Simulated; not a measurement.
# Magnetic order in a calculation of EuO

EuO (space group Fm3̄m, No. 225). Collinear spins, PBEsol+U. Arrows show the moments; their direction in space is only a way to draw them. Other atoms are drawn small. Thin lines mark a cell that repeats in the calculation.

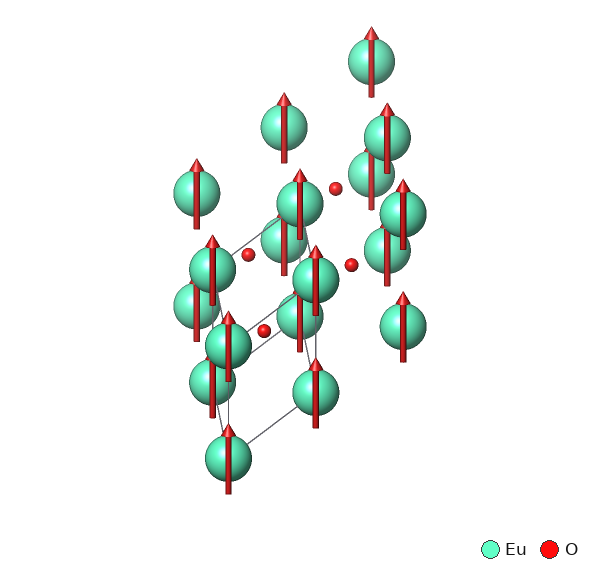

The Eu atoms carry 6.76 μB each, as the program attributes them to the atoms. The cell that ran holds one such atom, so the moments of all Eu atoms are parallel by construction. Whether this order is the lowest in energy takes runs of other orders to tell.

Cost of the run (SCF, PBEsol+U, spin-polarised, EuO, 2 atoms, k-mesh 10×10×10, cutoff 420 eV): 2.4 s of wall time on 4 threads of Arm Neoverse N1, shared host.
